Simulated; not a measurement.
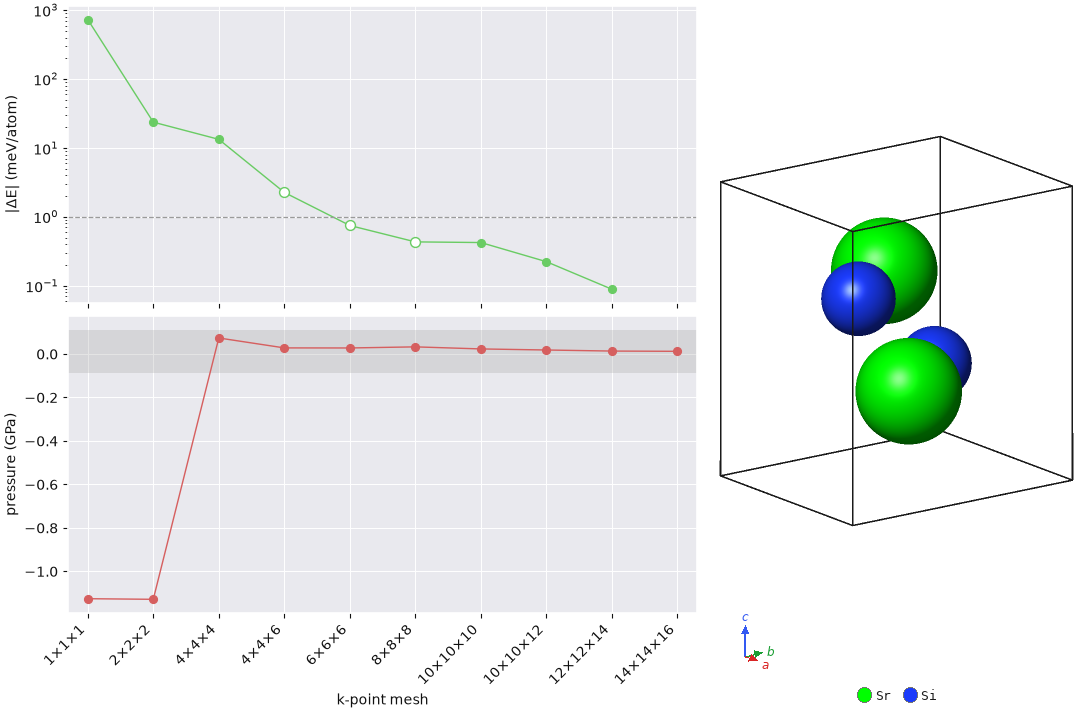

Beside the plot: the structure.

Scan of the k-point mesh.
SrSi (Cmcm, 4 atoms in the cell); DFT PBE, scalar-relativistic, plane waves, PAW; cutoff 420 eV, Gaussian smearing of 0.1 eV.
ΔE is the free energy less its value at the densest setting, 14×14×16.
Dashed lines or grey bands mark the tolerance: 1 meV/atom and 0.1 GPa.
On logarithmic panels, open markers lie below the reference value and filled ones above.
The atoms sit off their equilibrium sites.

### What is enough for the free energy to 1 meV/atom?

The free energy is within 1 meV/atom of the densest setting's value from 6×6×6 on. It is off by 740 meV/atom at 1×1×1, 13 meV/atom at 4×4×4 and 2.3 meV/atom at 4×4×6 (on both sides of it). The system is metallic at this level.

### How does the pressure behave (tolerance 0.1 GPa)?

The pressure is within 0.1 GPa of the densest setting's value from 4×4×4 on. It is −1.13 GPa at 1×1×1, −1.13 GPa at 2×2×2 and 0.01 GPa at 14×14×16.

Run times: 10 timed runs behind this (PBE single point; inputs of 4 atoms) took 0.42 to 18 s of wall time each (median 3.3 s), on 2 threads (processor not recorded). The program was a development build.
